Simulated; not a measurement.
## Ac (Fm-3m, 1 atom in the cell): phonon inputs changed

Aim: a phonon run on Ac (Fm-3m, 1 atom in the cell) at the usual settings, then tests of other inputs against it.

Method: DFT PBEsol, scalar-relativistic, plane waves, PAW.

### Step 1. The structure

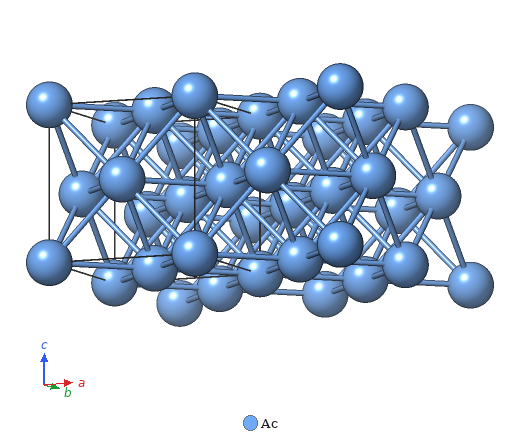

The starting structure, seen from a free direction (actinium blue). 2×2×1 cells are drawn. This picture shows the conventional cell, with its axes. Some periodic images of atoms are drawn too.

As a file:

```cif
data_structure
_symmetry_space_group_name_H-M 'P 1'
_symmetry_Int_Tables_number 1
_cell_length_a 3.7554
_cell_length_b 3.7554
_cell_length_c 3.7554
_cell_angle_alpha 60.000
_cell_angle_beta 60.000
_cell_angle_gamma 60.000
_cell_volume 37.45
loop_
_atom_site_label
_atom_site_type_symbol
_atom_site_fract_x
_atom_site_fract_y
_atom_site_fract_z
_atom_site_occupancy
Ac1 Ac 0.00000 0.00000 0.00000 1
```

### Step 2. Response at finite wavevector

Stability and thermal properties need the whole zone. Linear response on a 4×4×4 q mesh gives force constants as far as a supercell of that size would.

input.yaml

```yaml
crystal:
  lattice:
    - [0.0, 2.6555, 2.6555]
    - [2.6555, 0.0, 2.6555]
    - [2.6555, 2.6555, 0.0]
  atoms:
    - { symbol: Ac, position: [0.0, 0.0, 0.0] }
kpoints:
  mp_grid: { grid: [16, 16, 16] }
hamiltonian:
  xc: pbesol
scf:
  occupations: { method: methfessel_paxton, width: 0.2 }
output:
  eigenvalues: true
phonons:
  method: dfpt
  qmesh: [4, 4, 4]
  temperatures: { t_max: 400, t_step: 50 }
  qpath:
    path:
      - [[0.0, 0.0, 0.0], [0.5, 0.0, 0.5], [0.625, 0.25, 0.625]]
      - [[0.375, 0.375, 0.75], [0.0, 0.0, 0.0], [0.5, 0.5, 0.5], [0.5, 0.25, 0.75], [0.5, 0.0, 0.5]]
    npoints: 10
```

The run is started by

```sh
$ dft run input.yaml --threads 4 --pin off --max-ram 16384MiB --backend cpu --events-out ev --progress --plain --runs-dir out
```

Numbers of over 12 decimals in the logs are rounded to 6 here.

The log of the run:

```text
Engine: dft, aarch64-unknown-linux-gnu
Pseudopotentials: kind: paw
Pseudopotential: Ac, paw, valence charge 21, recommended cutoff 590 eV (normal), Ac.paw
Functional definition: PBEsol
  exchange = pbesol_x
  correlation = pbesol_c
Crystal: 1 atoms, lattice volume = 37.451 Å³
Basis set: ecut = 590 eV, 1243 PW (Γ), exchange–correlation on 72×72×72 points (8 copies of the dense FFT grid, shifted against one another)
Bands: 15, of which v1, the nominal top of the filled ones, is band 11 counted from 1 (10 counted from 0)
Symmetry: 48 space group operations
k-points: 145 of 4096
Non-local potential: Ac, projectors of the file, l = 0: 3, l = 1: 3, l = 2: 3, l = 3: 3
PAW form: soft (Blöchl's): semilocal exchange-correlation on the pseudo side does not see the compensation charge
PAW frozen core: Ac, regenerated for the run's functional, and the local potential with it (the file was generated under x = pbe(κ = 0.804, μ = 0.219515), c = pbe(β = 0.066725))
PAW one-centre angular grid: Ac, 590 points (default); XC on 64 Gauss nodes
Initial density: superposition of atomic densities (chi_scale 0.1, normalization cell)
Initial wavefunctions: pseudopotential atomic-orbital guess
Functional: x = pbesol(κ = 0.804, μ = 0.123457), c = pbesol(β = 0.046)
SCF iter   1: F=—  HF=-15858.367716 eV  |F-HF|=—  |Δ(HF+E_count)|=         —  Δρ=1.24e-2  dr2=8.68e-2  ethr=3.10e-3  ⟨swp⟩=7.6  Hψ=14112  notcnv=0
preconditioner: auto → Kerker (q_TF=auto, 2.478 Å⁻¹)  [metal: Δε(μ)=0.057 eV  Ē_g=13.113 eV  σ=0.200 eV  W_gap=0.23  n_scr=14 (ndim 8)  ℏωp=18.2 eV  f_vac=0.000  D(μ)=1.76/eV (n_scr^D=14)]
SCF iter   2: F=—  HF=-15858.343225 eV  |F-HF|=—  |Δ(HF+E_count)|=   2.45e-2  S|Δr|=    0.00e0  Δρ=7.59e-3  dr2=3.48e-2  ethr=4.13e-4  ⟨swp⟩=1.8  Hψ=3545  notcnv=0  defer=9
SCF iter   3: F=—  HF=-15858.327477 eV  |F-HF|=—  |Δ(HF+E_count)|=   1.57e-2  S|Δr|=    0.00e0  Δρ=1.39e-3  dr2=5.35e-4  ethr=1.66e-4  ⟨swp⟩=2.0  Hψ=3564  notcnv=0  defer=9
SCF iter   4: F=—  HF=-15858.327371 eV  |F-HF|=—  |Δ(HF+E_count)|=   1.06e-4  S|Δr|=    0.00e0  Δρ=3.40e-4  dr2=2.16e-5  ethr=2.55e-6  ⟨swp⟩=2.4  Hψ=3511  notcnv=0  defer=9
SCF iter   5: F=—  HF=-15858.327372 eV  |F-HF|=—  |Δ(HF+E_count)|=   1.41e-6  S|Δr|=    0.00e0  Δρ=7.28e-5  dr2=1.09e-6  ethr=1.03e-7  ⟨swp⟩=3.0  Hψ=3942  notcnv=0  defer=9
SCF iter   6: F=—  HF=-15858.327369 eV  |F-HF|=—  |Δ(HF+E_count)|=   3.32e-6  S|Δr|=    0.00e0  Δρ=1.14e-5  dr2=2.59e-8  ethr=5.18e-9  ⟨swp⟩=2.0  Hψ=3695  notcnv=0  defer=9
SCF iter   7: F=—  HF=-15858.327369 eV  |F-HF|=—  |Δ(HF+E_count)|=   3.59e-9  S|Δr|=    0.00e0  Δρ=2.45e-6  dr2=1.17e-9  ethr=1.23e-10  ⟨swp⟩=3.0  Hψ=3820  notcnv=0  defer=9
SCF iter   8: F=—  HF=-15858.327369 eV  |F-HF|=—  |Δ(HF+E_count)|=  1.93e-10  S|Δr|=    0.00e0  Δρ=5.44e-7  dr2=4.33e-11  ethr=5.57e-12  ⟨swp⟩=2.5  Hψ=3687  notcnv=0  defer=9
SCF iter   9: F=-15858.327369 eV  HF=-15858.327369 eV  |F-HF|=5.46e-12  |Δ(HF+E_count)|=  1.27e-11  S|Δr|=    0.00e0  Δρ=5.48e-8  dr2=9.54e-13  ethr=1.00e-12  ⟨swp⟩=7.5  Hψ=12679  notcnv=0
SCF 1 converged in 9 iterations: F = -15858.327369 eV  dr2 = 9.54e-13
  greatest PAW one-centre occupation: 0.994 electrons in one spin orbital (limit 2), on the Ac atom at site 0 (counted from 0), in its partial waves of l = 2
NSCF: frozen V_eff on 145 k-points
NSCF: frozen V_eff on 349 k-points
DFPT response loops at q = (0, 0, 0) (fractional): preconditioner auto → Kerker (q_TF=auto, 2.478 Å⁻¹) (partly filled bands, converged f_vac=0.000); β = 1.00, the filter's whole step (`scf.mixing.beta` (0.50) is not read by the response loops under this deck's `scf.mixing.preconditioner`; to damp them name `kerker` or `kerker_dos`, under which they read `scf.mixing.beta`, and type it under 1.00, their step now; both keys bind the ground state too); Broyden in place of MSR1
NSCF: frozen V_eff on 4352 k-points
DFPT response loops at q = (0, 0, 0.25) (fractional): mixed as the last ones told, above
NSCF: frozen V_eff on 2196 k-points
DFPT response loops at q = (0, 0, -0.5) (fractional): mixed as the last ones told, above
NSCF: frozen V_eff on 2320 k-points
DFPT response loops at q = (0, 0.25, 0.25) (fractional): mixed as the last ones told, above
NSCF: frozen V_eff on 8192 k-points
DFPT response loops at q = (0, 0.25, -0.5) (fractional): mixed as the last ones told, above
NSCF: frozen V_eff on 4352 k-points
DFPT response loops at q = (0, 0.25, -0.25) (fractional): mixed as the last ones told, above
NSCF: frozen V_eff on 1242 k-points
DFPT response loops at q = (0, -0.5, -0.5) (fractional): mixed as the last ones told, above
NSCF: frozen V_eff on 2320 k-points
DFPT response loops at q = (0.25, -0.5, -0.25) (fractional): mixed as the last ones told, above
SCF converged after 9 iterations
Stability not checked: this state was not tested for a lower state beside it, because cold or Methfessel-Paxton smearing, or corrected tetrahedra, fill the levels in a way that the test cannot read (fill_not_monotonic; see scf.lower_state_search)
Free energy (F): -15858.327369 eV
Harris-Foulkes:  -15858.327369 eV  (|F-HF|=5.46e-12)
Internal energy: -15858.325709 eV  (E = F + TS)
E sigma→0 (E₀):  -15858.326954 eV
Entropy (-TS):   -0.001660 eV (-1.660 meV/atom)
Fermi energy:    15.352398 eV
--- Per-component energies (eV) ---
  E_band       = -584.438815
  E_kinetic    = 398.751207
  E_local      = -3158.863175  (includes V_loc(G=0)·N_el)
  E_nonlocal   = 634.479543
  E_hartree    = 1101.704344
  E_xc         = -614.252972
  E_vxc        = -224.555581  (∫ρ·V_xc dr)
  E_paw        = -11479.374857  (= ΣΔE_a)
  E_vpaw       = -437.660328  (= ΣTr[D̂ρ^β])
  E_aug_tail   = 0.000800  (compensation charges beyond the density's cutoff)
  E_ewald      = -2741.008407
  E_core_change = 0.237809  (= ΣΔE_core)
  E_smearing   = -0.001660  (= −TS)
  E_closure    = -0.000000  (closes the sum)
  Σ components = -15858.327369   (vs F -15858.327369, Δ=0.00e0)
--- Band table (eV; the first three rows and the last of 145) ---
  k-point 0: bands = [... 7 lower, 1.3029, 1.3029, 11.0435, 17.0334, 17.0334, 17.0334, 17.7601, 19.4624]
  k-point 1: bands = [... 7 lower, 1.2917, 1.2917, 11.2093, 16.6558, 17.0792, 17.0792, 18.2012, 19.2528]
  k-point 2: bands = [... 7 lower, 1.2598, 1.2598, 11.6551, 16.1898, 17.1898, 17.1898, 18.7334, 18.9286]
  k-point 144: bands = [... 7 lower, -0.1600, 0.4421, 14.4432, 16.0433, 16.0433, 17.0331, 19.9982, 19.9982]
--- Phonons (Γ-DFPT): 1 representative perturbation + reference (Σ response iterations 3) ---
  ASR residual: 1.154e-4 → 0.000e0 eV/Å²; symmetrization residual: 6.548e-11 eV/Å²
  ASR residual per site (eV/Å²): 1.15e-4
  Γ frequencies (cm⁻¹): 0.00 0.00 0.00
--- Phonons (arbitrary-q DFPT): 8 irreducible q on the 4×4×4 mesh ---
  q = [0.0000, 0.0000, 0.0000] (star 1, of the zone-centre solve; hermiticity 1.29e-8, symmetrization 5.67e-7): -0.00 0.00 0.00
  q = [0.0000, 0.0000, 0.2500] (star 8, 1 solved perturbation on 2176 of 4096 k-point pairs; hermiticity 8.36e-13, symmetrization 3.51e-11): 32.11 32.11 65.50
  q = [0.0000, 0.0000, -0.5000] (star 4, 1 solved perturbation on 1098 of 4096 k-point pairs; hermiticity 6.21e-13, symmetrization 1.71e-11): 23.21 23.21 82.56
  q = [0.0000, 0.2500, 0.2500] (star 6, 2 solved perturbations in 1808 linear systems a pass and spin channel, the states on 1160 of 4096 k-point pairs; hermiticity 1.18e-12, symmetrization 2.02e-12): 50.45 50.45 55.97
  q = [0.0000, 0.2500, -0.5000] (star 24, 2 solved perturbations in 6272 linear systems a pass and spin channel, the states on 4096 of 4096 k-point pairs; hermiticity 1.60e-6, symmetrization 2.18e-11): 45.57 58.55 71.25
  q = [0.0000, 0.2500, -0.2500] (star 12, 2 solved perturbations in 3336 linear systems a pass and spin channel, the states on 2176 of 4096 k-point pairs; hermiticity 3.81e-13, symmetrization 9.43e-12): 42.12 62.37 68.18
  q = [0.0000, -0.5000, -0.5000] (star 3, 2 solved perturbations in 970 linear systems a pass and spin channel, the states on 621 of 4096 k-point pairs; hermiticity 5.58e-13, symmetrization 1.38e-12): 61.74 61.74 97.76
  q = [0.2500, -0.5000, -0.2500] (star 6, 2 solved perturbations in 1749 linear systems a pass and spin channel, the states on 1160 of 4096 k-point pairs; hermiticity 8.13e-13, symmetrization 9.11e-12): 60.93 61.87 61.87
  sum rule: each row above includes the acoustic sum rule's correction from the zone centre's row sums; it moved no ω² by more than (0.37 cm⁻¹)²
  mesh force constants: q→R imaginary residual 0.00e0; ASR residual 1.154e-4 → 0.000e0 eV/Å²; symmetrization residual 8.882e-16 eV/Å²
  interpolated dispersion: 62 rows × 3 modes
  density of states and harmonic sums: on the 20×20×20 q-mesh, interpolated from the force constants of a 4×4×4 supercell (no non-analytic term)
  largest difference from the sums on the solved wave vectors: F 3.59e-3 eV, S 1.30e-5 and C_V 4.01e-6 eV/K
  zero-point energy: 0.010288 eV/cell   skipped modes (ω ≤ 0): 3   left out of the sums: 1.25e-4 of the cell's modes: C_V's classical limit lies that fraction below 3 k_B per atom; for a crystal, a wire or a layer, F and S can be off by more, and a phonons.interpolated_qmesh denser along its periods is the remedy for the sampling
```

The job ended after 6 min (4 threads of Arm Neoverse V2, shared host; peak memory 8.1 GiB; 23 min of CPU time).

This step gave:

```
volume per atom                                         : 37.45 Å³
gap on the k-mesh                                       : 0 eV
sum-rule residual before enforcement                    : 1.15e-4 eV/Å²
lowest frequency on the path                            : 0 cm⁻¹
highest frequency on the path or at a solved wavevector : 97.8 cm⁻¹
mean frequency                                          : 55.3 cm⁻¹
Debye temperature (second moment)                       : 106 K
logarithmic mean frequency                              : 53.1 cm⁻¹
lowest mode on the q mesh (acoustic modes at Γ apart)   : 23.21 cm⁻¹
zero-point energy per atom                              : 10.29 meV
heat capacity at 300 K                                  : 24.78 J/(mol atoms K)
vibrational entropy at 300 K                            : 59.13 J/(mol atoms K)
```

Frequencies (cm⁻¹) solved at each irreducible wavevector; negative means imaginary. Frequencies by wavevector, by row:

| q in reciprocal lattice units | star | mode 1 | mode 2 | mode 3 |
| --- | --- | --- | --- | --- |
| 0 0 0 | 1 | 0 | 0 | 0 |
| 0 0 0.25 | 8 | 32.1 | 32.1 | 65.5 |
| 0 0 -0.5 | 4 | 23.2 | 23.2 | 82.6 |
| 0 0.25 0.25 | 6 | 50.5 | 50.5 | 56 |
| 0 0.25 -0.5 | 24 | 45.6 | 58.5 | 71.2 |
| 0 0.25 -0.25 | 12 | 42.1 | 62.4 | 68.2 |
| 0 -0.5 -0.5 | 3 | 61.7 | 61.7 | 97.8 |
| 0.25 -0.5 -0.25 | 6 | 60.9 | 61.9 | 61.9 |

Symmetry leaves 8 wavevectors to solve. The lowest mode among them, the acoustic zeros apart, lies at q = (0, 0, -0.5) and is real, 23.2 cm⁻¹.

### Step 3. Test: a typed displacement of 0.002 Å

The change under test: a typed displacement of 0.002 Å. A short step drowns in force noise and a long one picks up anharmonic terms. Against the base run the input also has finite displacements, to which this key belongs, in place of linear response, in a 2×2×2 supercell.

Changes to input.yaml since step 2:

```diff
@@ -16,4 +16,4 @@
 phonons:
-  method: dfpt
-  qmesh: [4, 4, 4]
+  method: fd
+  supercell: [2, 2, 2]
   temperatures: { t_max: 400, t_step: 50 }
@@ -24 +24,2 @@
     npoints: 10
+  amplitude: 0.002
```

The log of the run:

```text
[...]
Crystal: 8 atoms, lattice volume = 299.612 Å³
Basis set: ecut = 590 eV, 9721 PW (Γ), exchange–correlation on 144×144×144 points (8 copies of the dense FFT grid, shifted against one another)
Bands: 106, of which v1, the nominal top of the filled ones, is band 84 counted from 1 (83 counted from 0)
Symmetry: 384 space group operations
k-points: 29 of 512
[...]
SCF iter   1: F=—  HF=-126866.618953 eV  |F-HF|=—  |Δ(HF+E_count)|=         —  Δρ=5.43e-8  dr2=7.78e-12  ethr=1.00e-12  ⟨swp⟩=3.0  Hψ=7808  notcnv=0
[...]
SCF iter   2: F=-126866.618953 eV  HF=-126866.618953 eV  |F-HF|=2.91e-11  |Δ(HF+E_count)|=  1.46e-11  S|Δr|=    0.00e0  Δρ=3.55e-8  dr2=3.60e-12  ethr=1.00e-12  ⟨swp⟩=3.0  Hψ=7309  notcnv=0
SCF 1 converged in 2 iterations: F = -126866.618953 eV  dr2 = 3.60e-12
[...]
Symmetry: 8 space group operations
k-points: 59 of 512 (time reversal used)
iter 1 solved again at ethr=1.56e-8 eV; its pass at ethr=3.10e-3 eV (dr2=2.62e-5 eV) is discarded
[...]
SCF iter   7: F=-126866.618948 eV  HF=-126866.618948 eV  |F-HF|=1.46e-11  |Δ(HF+E_count)|=  1.46e-11  S|Δr|=    0.00e0  Δρ=1.52e-8  dr2=5.43e-13  ethr=1.00e-12  ⟨swp⟩=7.1  Hψ=27269  notcnv=0
SCF 2 converged in 7 iterations: F = -126866.618948 eV  dr2 = 5.43e-13
[...]
SCF converged after 2 iterations
[...]
Free energy (F): -126866.618953 eV
[...]
Internal energy: -126866.605673 eV  (E = F + TS)
E sigma→0 (E₀):  -126866.615633 eV
Entropy (-TS):   -0.013280 eV (-1.660 meV/atom)
Fermi energy:    15.352398 eV
[...]
--- Band table (eV; the first three rows and the last of 29) ---
  k-point 0: bands = [... 80 lower, 13.6170, 13.6170, 13.6170, 16.7345, 16.7345, 16.7345, 16.7345, 16.7345, ... 18 higher]
  k-point 1: bands = [... 80 lower, 13.7217, 13.7217, 13.7217, 16.3120, 16.3120, 16.3120, 16.6558, 16.7746, ... 18 higher]
  k-point 2: bands = [... 80 lower, 14.0563, 14.0563, 14.0563, 15.7441, 15.7441, 15.7441, 16.1898, 16.8890, ... 18 higher]
  k-point 28: bands = [... 80 lower, 15.0617, 15.0617, 15.0617, 15.0617, 15.5481, 15.5481, 15.5481, 15.5481, ... 18 higher]
--- Phonons: 1 displaced member + reference (amplitude 0.002 Å, Σ member SCF iterations 7) ---
  symmetry images taken by strict's conditions (phonons.symmetry_images: auto; settled by no image being taken that strict refuses)
  ASR residual: 1.791e-5 → 0.000e0 eV/Å²; symmetrization residual: 1.776e-15 eV/Å²
  largest component of a force at the reference: 2.7e-28 eV/Å
  ASR residual per site (eV/Å²): 1.79e-5
  Γ frequencies (cm⁻¹): 0.00 0.00 0.00
[...]
```

It took 71 s on 4 threads; peak memory 3.5 GiB; 4.7 min of CPU time.

This step gave:

- atoms in the supercell: 8
- sum-rule residual before enforcement: 1.79e-5 eV/Å²
- mean frequency: 55 cm⁻¹
- Debye temperature (second moment): 109 K
- logarithmic mean frequency: 50.1 cm⁻¹
- zero-point energy per atom: 10.23 meV
- vibrational entropy at 300 K: 60.57 J/(mol atoms K)

With no gap, or one that is small against the smearing, the frequencies hang on the k mesh and the smearing, most of all near Kohn anomalies.

### Step 4. Test: Methfessel-Paxton smearing 0.05 eV

The change under test: Methfessel-Paxton smearing 0.05 eV. Smearing changes how the states near the Fermi level or the gap screen a displacement. Against the base run the input also has a 2×2×2 q mesh.

input.yaml, the sections that differ from step 3:

```yaml
scf:
  occupations: { method: methfessel_paxton, width: 0.05 }
phonons:
  method: dfpt
  qmesh: [2, 2, 2]
  temperatures: { t_max: 400, t_step: 50 }
  qpath:
    path:
      - [[0.0, 0.0, 0.0], [0.5, 0.0, 0.5], [0.625, 0.25, 0.625]]
      - [[0.375, 0.375, 0.75], [0.0, 0.0, 0.0], [0.5, 0.5, 0.5], [0.5, 0.25, 0.75], [0.5, 0.0, 0.5]]
    npoints: 10
# crystal, kpoints, hamiltonian, output: as in step 3
```

The log of the run:

```text
[...]
Crystal: 1 atoms, lattice volume = 37.451 Å³
Basis set: ecut = 590 eV, 1243 PW (Γ), exchange–correlation on 72×72×72 points (8 copies of the dense FFT grid, shifted against one another)
Bands: 15, of which v1, the nominal top of the filled ones, is band 11 counted from 1 (10 counted from 0)
[... 1 set-up line as in the run before ...]
k-points: 145 of 4096
[...]
SCF iter   1: F=—  HF=-15858.368214 eV  |F-HF|=—  |Δ(HF+E_count)|=         —  Δρ=1.24e-2  dr2=8.68e-2  ethr=3.10e-3  ⟨swp⟩=8.4  Hψ=15196  notcnv=0
[...]
SCF iter   9: F=-15858.327880 eV  HF=-15858.327880 eV  |F-HF|=0.00e0  |Δ(HF+E_count)|=  1.82e-11  S|Δr|=    0.00e0  Δρ=7.11e-8  dr2=1.02e-12  ethr=1.00e-12  ⟨swp⟩=8.3  Hψ=11350  notcnv=0
SCF 1 converged in 9 iterations: F = -15858.327880 eV  dr2 = 1.02e-12
[...]
NSCF: frozen V_eff on 145 k-points
[...]
SCF converged after 9 iterations
[...]
Free energy (F): -15858.327880 eV
[...]
Internal energy: -15858.328401 eV  (E = F + TS)
E sigma→0 (E₀):  -15858.328010 eV
Entropy (-TS):   0.000521 eV (0.521 meV/atom)
Fermi energy:    15.358626 eV
[...]
--- Band table (eV; the first three rows and the last of 145) ---
  k-point 0: bands = [... 7 lower, 1.3026, 1.3026, 11.0435, 17.0332, 17.0332, 17.0332, 17.7596, 19.4622]
  k-point 1: bands = [... 7 lower, 1.2913, 1.2913, 11.2094, 16.6555, 17.0790, 17.0790, 18.2008, 19.2527]
  k-point 2: bands = [... 7 lower, 1.2595, 1.2595, 11.6551, 16.1895, 17.1896, 17.1896, 18.7331, 18.9285]
  k-point 144: bands = [... 7 lower, -0.1604, 0.4418, 14.4435, 16.0430, 16.0430, 17.0331, 19.9979, 19.9979]
[...]
ASR residual: 2.026e-4 → 0.000e0 eV/Å²; symmetrization residual: 2.280e-10 eV/Å²
  ASR residual per site (eV/Å²): 2.03e-4
  Γ frequencies (cm⁻¹): 0.00 0.00 0.00
--- Phonons (arbitrary-q DFPT): 3 irreducible q on the 2×2×2 mesh ---
[...]
interpolated dispersion: 62 rows × 3 modes
[...]
```

Wall time 52 s (4 threads); peak memory 2.6 GiB.

This step gave:

| Quantity | Value |
| --- | --- |
| sum-rule residual before enforcement | 2.03e-4 eV/Å² |
| highest frequency on the path or at a solved wavevector | 95.84 cm⁻¹ |
| mean frequency | 57.3 cm⁻¹ |
| Debye temperature (second moment) | 112 K |
| logarithmic mean frequency | 53.4 cm⁻¹ |
| lowest mode on the q mesh (acoustic modes at Γ apart) | 32.08 cm⁻¹ |
| zero-point energy per atom | 10.66 meV |
| heat capacity at 300 K | 24.77 J/(mol atoms K) |
| vibrational entropy at 300 K | 58.98 J/(mol atoms K) |

Frequencies (cm⁻¹) solved at each irreducible wavevector; negative means imaginary. Frequencies by wavevector, by row:

| q in reciprocal lattice units | star | mode 1 | mode 2 | mode 3 |
| --- | --- | --- | --- | --- |
| 0 0 0 | 1 | 0 | 0 | 0 |
| 0 0 -0.5 | 4 | 32.1 | 32.1 | 84.4 |
| 0 -0.5 -0.5 | 3 | 62.5 | 62.5 | 95.8 |

With Methfessel-Paxton smearing 0.05 eV the modes at the wavevectors that both meshes hold move by up to 8.9 cm⁻¹.

### Step 5. Summary of results

| Quantity | Value |
| --- | --- |
| highest frequency, base (4×4×4) | 97.8 cm⁻¹ |
| highest frequency, a typed displacement of 0.002 Å (2×2×2) | 97.8 cm⁻¹ |
| highest frequency, Methfessel-Paxton smearing 0.05 eV (2×2×2) | 95.8 cm⁻¹ |

With Methfessel-Paxton smearing 0.05 eV the modes at the wavevectors that both meshes hold move by up to 8.9 cm⁻¹. The volume was held at that of the database entry and not relaxed, so the modes belong to a cell under 3.81 GPa at this level. With no gap, or one that is small against the smearing, the frequencies hang on the k mesh and the smearing, most of all near Kohn anomalies. Spin-orbit coupling is left out, which can matter for the heavy elements here. These are harmonic frequencies at zero temperature: anharmonic shifts, linewidths and thermal expansion are left out.

[Logs are printed without paths, hosts, clocks, repeated set-up lines and the standing remarks that a program may print on its own settings, such as how far it seeks lower states.]

[Hosts, paths, dates, database ids (printed as entryN), source tags and the programs' standing remarks are cut or masked in the printed files.]
